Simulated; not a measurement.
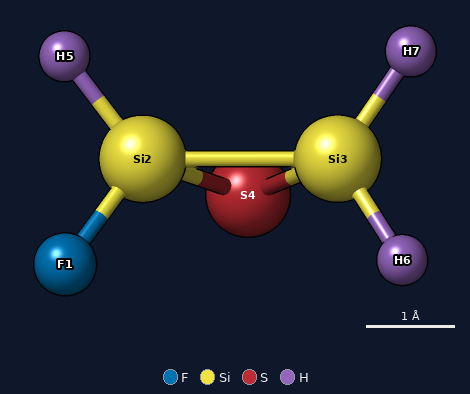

**Figure 1.** The input geometry (ball-and-stick view, seen at a tilt; atoms are numbered from 1 in the order of the input).

# Single-point calculation, with input and output: Si$_{2}$H$_{3}$SF

- system: Si$_{2}$H$_{3}$SF, SMILES F[SiH]1[SiH2]S1
- method: RKS HSE06 (plane-wave form)-D4/def2-TZVPP

The geometry comes from this level: PBE0-D4/def2-TZVP.

**Input file**
```yaml
crystal:
  periodic: [false, false, false]
  atoms:
    - {symbol: F, position_ang: [-2.321868, 0.289562, 0.255807]}
    - {symbol: Si, position_ang: [-0.916891, 0.319915, -0.498824]}
    - {symbol: Si, position_ang: [1.000836, -0.112529, 0.567285]}
    - {symbol: S, position_ang: [0.051808, -1.545576, -0.764186]}
    - {symbol: H, position_ang: [-1.104910, 1.141498, -1.710147]}
    - {symbol: H, position_ang: [1.023429, -0.526350, 1.989458]}
    - {symbol: H, position_ang: [2.328796, 0.365479, 0.114808]}
basis:
  gaussian: {orbitals: def2-TZVPP}
hamiltonian: {xc: hse06, dispersion: d4}
output: {orbitals: {seedname: orbitals}}
```

Machine: 2 threads of Arm Neoverse V2, 23 GiB of memory available, shared host.

Launched with:
```bash
dft run in.yaml --threads 2 --pin off --events-out ev --progress --plain --max-ram 4352MiB
```

**Output**
```
Functional definition: HSE06
  name "HSE06"
  cite "Heyd, Scuseria & Ernzerhof, J. Chem. Phys. 118, 8207 (2003) doi:10.1063/1.1564060"
  cite "Krukau, Vydrov, Izmaylov & Scuseria, J. Chem. Phys. 125, 224106 (2006) doi:10.1063/1.2404663"
  cite "Heyd & Scuseria, J. Chem. Phys. 120, 7274 (2004) doi:10.1063/1.1668634"
  cite "Ernzerhof & Perdew, J. Chem. Phys. 109, 3313 (1998) doi:10.1063/1.476928"
  cite "Perdew, Burke & Ernzerhof, Phys. Rev. Lett. 77, 3865 (1996) doi:10.1103/PhysRevLett.77.3865"
  parent pbe
  parameter a = 0.25
  parameter omega = 0.11/bohr
  # The whole range is PBE's own exchange, as in plane waves. The composition of these papers is wPBEh.
  exchange = pbe_x - a*pbe_x_sr(omega) + a*exact_x_sr(omega)
  correlation = pbe_c
1230 factors; their error is unknown
88 factors; integrals over basis functions are off by at most 5.6e-7 eV
mean field evaluation 1: about -29345.1943 eV, gradient 3.4e1 eV
mean field evaluation 2: about -29343.4561 eV, gradient 5.0e1 eV
mean field evaluation 4: about -29347.1528 eV, gradient 1.9e0 eV
mean field evaluation 8: about -29347.1613 eV, gradient 1.3e-1 eV
mean field evaluation 16: about -29347.2119 eV, gradient 1.7e-4 eV
mean field -29347.21186240 eV, -1078.4901436886 hartree, gradient 4.1e-5 eV, S^2 0.000000; 0 other end points of the search recorded, 0 dependent functions left out
reference -29347.21190254 eV, -1078.4901451637 hartree; 28, 28 occupied and 171, 171 virtual orbitals, 1230 factors
Total energy: -29347.36592544 eV, -1078.4958054009 hartree
```

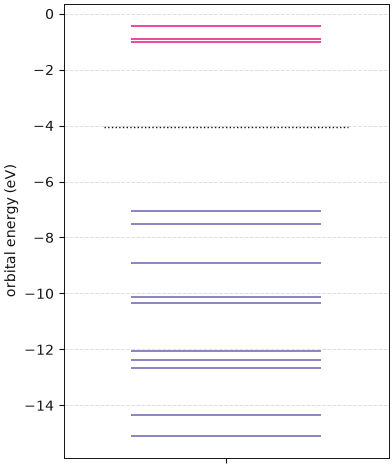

**Figure 2.** Orbital energies near the frontier; the dotted line parts filled from empty levels, and levels within 0.02 eV of each other stand side by side. Highest filled −7.05 eV, lowest empty −1.03 eV, 6.02 eV apart.

**Summary**

| quantity | value |
| --- | --- |
| outcome | converged |
| total energy | −29347.3659 eV |
| mean-field energy | −29347.2119 eV |
| dispersion energy | −0.1540 eV |
| SCF solution under orbital rotations | stable |
| HOMO | −7.05 eV |
| LUMO | −1.03 eV |
| wall time | 3.3 s (CPU time 6.2 s) |
| peak memory | 0.47 GiB |
